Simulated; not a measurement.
EuAs3, space group P-1: site moment.

Level of theory: PBEsol with U = 3.6 eV on Eu f; plane-wave spin-polarised DFT, collinear, default PAW files, self-consistent single point. Run with cutoff 420 eV, 8×8×8 k-mesh, Fermi-Dirac occupations, smearing width 0.1 eV, search for lower states off, initial order ferro ++, supercell matrix ([1, 0, 0], [0, 1, 0], [0, 0, 1]), start orbitals atoms, PAW set soft 2, starting moments 7 7 0 0 0 0 0 0 μB. The run is spin-polarised, with a total moment of 13.96 μB a cell. The program's warnings: filled band counts differ across k points. Functional: PBEsol with U = 3.6 eV on Eu f. The state is ferromagnetic and need not be the lowest. The cell is a computed entry of a database, at its computed volume; whether it is the phase that this substance takes at low temperature was not checked, so the results belong to this structure alone. The program's own search for lower states was off in the run that this rests on. The 4f shell is half filled, so it carries no orbital moment to first order.

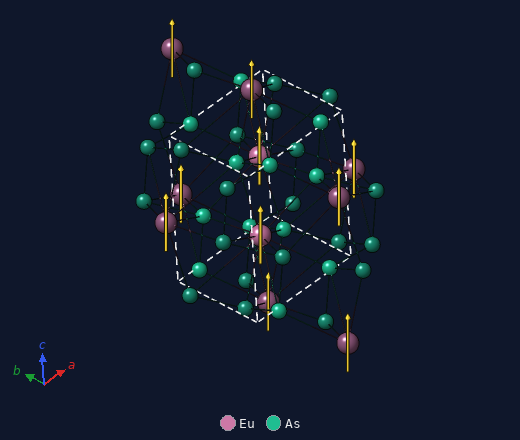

Site moment as arrows, the longest 6.84 μB. Up and down stand for the sign. Arrows give size and sign along the axis of quantisation, drawn up and down the page. Some periodic images of atoms are drawn too.

Describe the result.

Of the site moment by atom, the largest in size is 6.84 μB, on Eu1. By Hund's rule a half-filled 4f shell holds seven parallel spins, so Eu carries about 7 μB. The site moments add up to 13.59 μB, near the cell's 13.96 μB; the rest lies between the atoms. Symmetry leaves 4 kinds of site among the 8 atoms, and equivalent atoms carry values of equal size.

Site moment by atom:

```
atom  site moment (μB)
 Eu1              6.84
 Eu2              6.84
 As3              0.00
 As4              0.00
 As5             -0.02
 As6             -0.02
 As7             -0.02
 As8             -0.02
```

Cost of the run (SCF, PBEsol+U, spin-polarised, EuAs3, 8 atoms, k-mesh 8×8×8, cutoff 420 eV): 3.4 min of wall time on 4 threads of Arm Neoverse V2, shared host.

[Logs and program files are shortened in this print: banners, set-up blocks, solver, clock and traceback lines can be left out without a mark of their own.]

[Logs are printed without paths, hosts, clocks, repeated set-up lines and the standing remarks that a program may print on its own settings, such as how far it seeks lower states.]

[Hosts, paths, dates, database ids (printed as entryN), source tags and the programs' standing remarks are cut or masked in the printed files.]

[Where a cell is said to come from a database of computed structures, the database is the Materials Project.]
